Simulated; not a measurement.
## Single-point calculation, with input and output: H₂SeO

The run: single-point calculation of H₂SeO. Method and program: RKS r2SCAN-D4/def2-TZVPP.

The geometry is a minimum found at another level. The geometry comes from this level: PBE0-D4/def2-TZVP.

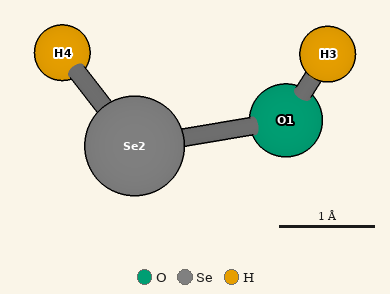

The input geometry (ball-and-stick view, seen at a tilt; atoms are numbered from 1 in the order of the input).

The input
```yaml
crystal:
  periodic: [false, false, false]
  atoms:
    - {symbol: O, position_ang: [-0.285016, -0.537454, 0.763251]}
    - {symbol: Se, position_ang: [0.453200, 0.915353, -0.000438]}
    - {symbol: H, position_ang: [0.218695, -1.296468, 0.453355]}
    - {symbol: H, position_ang: [-0.386878, 0.918569, -1.216168]}
basis:
  gaussian: {orbitals: def2-TZVPP}
hamiltonian: {xc: r2scan, dispersion: d4}
```

Launched with:
```bash
dft run in.yaml --threads 2 --pin off --events-out ev --progress --plain --max-ram 4352MiB
```

What the program printed
```
Functional definition: r2SCAN
  name "r2SCAN"
  cite "Furness, Kaplan, Ning, Perdew & Sun, J. Phys. Chem. Lett. 11, 8208 (2020) doi:10.1021/acs.jpclett.0c02405"
  cite "Furness, Kaplan, Ning, Perdew & Sun, J. Phys. Chem. Lett. 11, 9248 (2020) doi:10.1021/acs.jpclett.0c03077"
  parent r2scan
  parameter k0 = 0.174
  parameter k1 = 0.065
  parameter a1 = 4.9479
  exchange = r2scan_x(k0 = k0, k1 = k1, a1 = a1)
  correlation = r2scan_c
656 factors; their error is unknown
mean field evaluation 1: about -67423.6611 eV, gradient 5.3e1 eV
mean field evaluation 2: about -67389.4959 eV, gradient 1.3e2 eV
mean field evaluation 4: about -67428.0188 eV, gradient 6.3e0 eV
mean field evaluation 8: about -67428.1283 eV, gradient 1.5e-1 eV
mean field evaluation 16: about -67428.0972 eV, gradient 3.2e-5 eV
mean field -67428.09718545 eV, -2477.9368671593 hartree, gradient 3.2e-5 eV, S^2 0.000000; 0 other end points of the search recorded, 0 dependent functions left out
reference -67428.09719310 eV, -2477.9368674406 hartree; 22, 22 occupied and 85, 85 virtual orbitals, 656 factors
Total energy: -67428.10618633 eV, -2477.9371979355 hartree
```

Key numbers

```tsv
quantity	value
outcome	converged
total energy	−67428.1062 eV
mean-field energy	−67428.0972 eV
dispersion energy	−0.0090 eV
SCF solution under orbital rotations	stable
hardware	2 threads of Arm Neoverse V1, 23 GiB of memory available, shared host
wall time	1.7 s (CPU time 3 s)
peak memory	0.12 GiB
```
